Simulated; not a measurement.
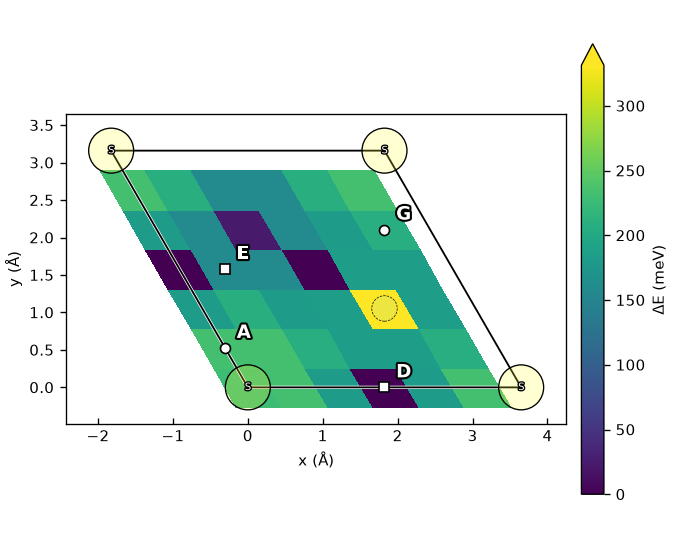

B on a two-dimensional sheet of ZrS₂ (1T type) (3 atoms of substrate and one adsorbate in a 1 × 1 cell). B is moved over the surface cell; relaxed at each place: the height of the adsorbate's atoms; substrate rigid; the origin of the map has the adsorbate above S3. Places are given modulo a cell vector. The map is drawn in real space over the plane of the surface. The scan uses a 6 × 6 grid; 10 points were computed and 26 follow by symmetry. All energies are given in meV relative to the lowest grid point. At some places the adsorbate sinks to or below the level of the top layer. The magnetic moment jumps between some neighbouring points. With one adsorbate in each 1 × 1 cell, its nearest image is 3.6 Å away, so neighbouring adsorbates interact. Level of theory: DFT PBE+D3(BJ), scalar-relativistic, plane waves, PAW. Settings: cutoff 420 eV, k-mesh 9×9×1, gaussian smearing 0.05 eV, spin-polarised.

In the figure: one coloured cell a grid point, labelled circles for the atoms of the top layer and small ones for the second layer, the outline of one cell of the plane, one colour for all values above the top of the scale, lettered points.

Q: Is E the lowest point of the computed grid?

A: No. E lies 157 meV above the lowest grid point, which is at a bridge site between two S atoms, (0/6, 3/6) of the cell vectors.

Q: Rank the lettered points by energy, lowest first.

A: D (0 meV), E (157 meV), G (208 meV), A (232 meV).

PAW datasets: the set soft_1.

Timing: the run behind this (4 atoms in its input) took 18 min on one thread of Arm Neoverse V2. The command was `dft run input.yaml --threads 1 --pin off --max-ram 3072MiB --backend cpu --events-out ev --progress --plain --runs-dir out`. The host was shared, so the time is rough. The program was a development build.
